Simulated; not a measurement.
## LaMg (Pm-3m): vibrational entropy S against temperature, fitted and tested on a withheld row

System: LaMg (Pm-3m), 1 La and 1 Mg in the cell. Cell as run: a = 3.908, b = 3.908, c = 3.908 Å, angles 90.0, 90.0, 90.0°, 2 atoms. From the study “Lattice dynamics of LaMg (Pm-3m)”.

Method: DFT PBEsol, scalar-relativistic, plane waves, PAW; PAW set soft_1. Settings shared by all rows: cutoff 420 eV, 12×12×12 k-mesh, 4×4×4 q-mesh, Methfessel-Paxton occupations, smearing width 0.2 eV, PAW set soft 1. The program's warnings: eigensolver not converged. The phonon runs are without spin polarisation, although the cell has an odd electron count. Spin-orbit coupling is left out, which can matter for the heavy elements here. A phonon run warned that its eigensolver left some bands unconverged in a pass. These are harmonic frequencies at zero temperature: anharmonic shifts, linewidths and thermal expansion are left out.

Harmonic thermodynamic functions per atom, from the density of states. Interpolated from a 4×4×4 q mesh.

Results; the value marked ? is withheld:

```
temperature (K)  vibrational entropy S (J/mol-atom/K)
              0                                  0.00
             50                                  6.70
            100                                 16.80
            200                                 31.34
            300                                 40.87
            400                                 47.83
            500                                 53.30
            600                                     ?
            700                                 61.60
            800                                 64.91
            900                                 67.84
           1000                                 70.45
```

**Question.** Fit the rows given and predict the vibrational entropy S at temperature = 600 K.

**Law.** At high temperature the harmonic entropy is S = 3R [ln(T/θ₀) + 1] + b/T², with kθ₀ the geometric mean of ħω, so S − 3R ln T is a straight line in 1/T² (3R = 24.943 J/(mol K), T in K). Only rows from 300 K up are used. In symbols, S − 3R ln T = c0 + c1 (10⁴/T²), with vibrational entropy S in J/mol-atom/K.

**Fit.** Least squares on 7 rows: the means are 0.0388556 for 10⁴/T² and -101.722 for S − 3R ln T; the sums about the means are Sxx = 0.00819644 and Sxy = 0.036384. So c1 = Sxy/Sxx = 4.439 and c0 = -101.722 − c1 × 0.0388556 = -101.894.

```csv
temperature (K),10⁴/T²,S − 3R ln T,computed,fit,computed − fit
300,0.11111,-101.4017,40.87,40.871,-0.001
400,0.0625,-101.6175,47.83,47.831,-0.001
500,0.04,-101.7135,53.30,53.297,0.003
700,0.020408,-101.8062,61.60,61.603,-0.003
800,0.015625,-101.8269,64.91,64.912,-0.002
900,0.012346,-101.8349,67.84,67.836,0.004
1000,0.01,-101.8529,70.45,70.453,-0.003
```

The intercept is 3R (1 − ln θ₀), so θ₀ = exp(1 − c0/3R) = 162 K, or 112 cm⁻¹.

**Prediction.** At temperature = 600 K, 10⁴/T² = 0.027778, the fit gives S − 3R ln T = -101.7707, so the law predicts 57.790 J/mol-atom/K. The computed value is 57.79 J/mol-atom/K, within one unit of its last digit of the prediction. The row lies between fitted rows, so this is an interpolation.

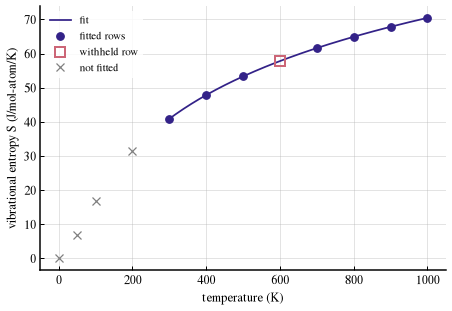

The rows, the fitted law and the withheld row.

Cost of the run (DFPT phonons, PBEsol, LaMg, 2 atoms, k-mesh 12×12×12, cutoff 420 eV, q-mesh 4×4×4): 7.9 min of wall time on 4 threads of Intel Xeon Platinum 8488C (Sapphire Rapids), shared host.

[Logs are printed without paths, hosts, clocks, repeated set-up lines and the standing remarks that a program may print on its own settings, such as how far it seeks lower states.]

[Hosts, paths, dates, database ids (printed as entryN), source tags and the programs' standing remarks are cut or masked in the printed files.]
